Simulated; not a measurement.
Single-point calculation of LaCo2Ni3 (part 1 of 2)

LaCo2Ni3 (6 atoms in the cell), computed with DFT r2SCAN, scalar-relativistic, plane waves, PAW, spin-polarised.

The structure derives from a Materials Project entry. Figures and captions count atoms from 1; the log counts them from 0 in places.

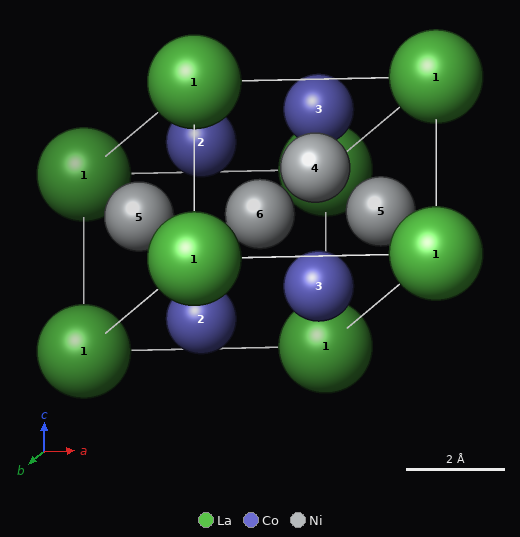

**Figure 1.** The structure (spheres-only view of the cell of the calculation, seen at an oblique angle; atoms are numbered from 1 in the order of the input).

Summary:

- outcome: converged
- space group (tolerance 0.01 Å): P6/mmm (191)
- electrons treated: 99
- free energy: −34063.9589 eV
- Fermi energy: 16.479 eV
- gap on the k-point mesh: none (metallic)
- net moment of the cell: 4.20 μB
- integrated absolute moment: 6.04 μB
- pressure: −1.06 GPa
- largest force (length of the vector): under 0.001 eV/Å
- hardware: 2 threads of Arm Neoverse V2, 24 GiB of memory available, shared host
- wall time: 3.4 min (CPU time 6.6 min)
- peak memory: 1.8 GiB

Notes:

Notes on the run: the search outside the symmetry group is no proof of a minimum; the state was not tested for a lower one.

Input file:
```yaml
crystal:
  lattice:
    - [4.9500698396, 0.0, 0.0]
    - [-2.4750349198, 4.2868862316, 0.0]
    - [0.0, 0.0, 4.007845]
  atoms:
    - { symbol: La, position: [0.0, 0.0, 0.0] }
    - { symbol: Co, position: [0.33333333, 0.66666667, 0.0], spin: 3.0 }
    - { symbol: Co, position: [0.66666667, 0.33333333, 0.0], spin: 3.0 }
    - { symbol: Ni, position: [0.5, 0.0, 0.5], spin: 2.0 }
    - { symbol: Ni, position: [0.0, 0.5, 0.5], spin: 2.0 }
    - { symbol: Ni, position: [0.5, 0.5, 0.5], spin: 2.0 }
magnetization:
  spin_polarized: true
basis:
  ecutwfc: 500
  fft_grid_basis: typed
kpoints:
  mp_grid: { grid: [9, 9, 8] }
hamiltonian:
  xc: r2scan
scf:
  occupations: { method: gaussian, width: 0.05 }
output:
  forces: true
  stress: true
  eigenvalues: true
  bader: true
  write_density: true
  volumetric_format: npy
  populations: true
  elf: true
```

Run as:
```bash
dft run input.yaml --threads 2 --pin off --max-ram 4096MiB --backend cpu --events-out ev --progress --plain --runs-dir out
```

Log:
```
La: projections on atomic orbitals take those of the free atom [Kr 4d10] 4f0 5s2 5p6 5d1 6s2, of charge +0.00 (hamiltonian.pseudopotentials.projection_atoms); the dataset's partial waves leave at most 1.9e-5 of an orbital's norm unspanned inside its sphere
Engine: dft, aarch64-unknown-linux-gnu
Pseudopotentials: kind: paw
Pseudopotential: La, paw, valence charge 11, recommended cutoff 500 eV (meta_gga), La.paw
Pseudopotential: Co, paw, valence charge 17, recommended cutoff 500 eV (meta_gga), Co.paw
Pseudopotential: Ni, paw, valence charge 18, recommended cutoff 500 eV (meta_gga), Ni.paw
Functional definition: r2SCAN
  parameter k0 = 0.174
  parameter k1 = 0.065
  parameter a1 = 4.9479
  exchange = r2scan_x(k0 = k0, k1 = k1, a1 = a1)
  correlation = r2scan_c
Crystal: 6 atoms, lattice volume = 85.048 Å³
Basis set: ecut = 500 eV, 2145 PW (Γ), exchange–correlation on 160×160×120 points (64 copies of the dense FFT grid, shifted against one another)
Bands: 67, of which v1, the nominal top of the filled ones, is band 50 counted from 1 (49 counted from 0)
Symmetry: 24 space group operations
Space group: P6/mmm (ITA 191), of the structure as read, at distance tolerance 4.4e-5 Å
Magnetic group: BNS 191.233 (UNI 1463), of the structure as read, at distance tolerance 4.4e-5 Å
k-points: 60 of 648
Non-local potential: La, projectors of the file, l = 0: 3, l = 1: 2, l = 2: 2, l = 3: 3
Non-local potential: Co, projectors of the file, l = 0: 3, l = 1: 2, l = 2: 3, l = 3: 1
Non-local potential: Ni, projectors of the file, l = 0: 3, l = 1: 2, l = 2: 3, l = 3: 1
PAW form: soft (Blöchl's): semilocal exchange-correlation on the pseudo side does not see the compensation charge
PAW frozen core: La, regenerated for the run's functional (the file was generated under x = pbe(κ = 0.804, μ = 0.2195149727645171), c = pbe(β = 0.06672455060314922))
PAW frozen core: Co, regenerated for the run's functional (the file was generated under x = pbe(κ = 0.804, μ = 0.2195149727645171), c = pbe(β = 0.06672455060314922))
PAW frozen core: Ni, regenerated for the run's functional (the file was generated under x = pbe(κ = 0.804, μ = 0.2195149727645171), c = pbe(β = 0.06672455060314922))
PAW one-centre angular grid: La, 974 points (default); XC on 160 Gauss nodes
PAW one-centre angular grid: Co, 590 points (default); XC on 160 Gauss nodes
PAW one-centre angular grid: Ni, 590 points (default); XC on 160 Gauss nodes
Initial density: superposition of atomic densities (chi_scale 0.1, normalization cell, long waves kept (reshape's long-wave potential 0.00 eV rms))
Starting moments: Σ|m| = 12 μB on 5 of 6 sites
Initial wavefunctions: pseudopotential atomic-orbital guess
Functional: x = r2scan, c = r2scan; τ floored in thin density (d = 2e-4 eV/Å³)
```
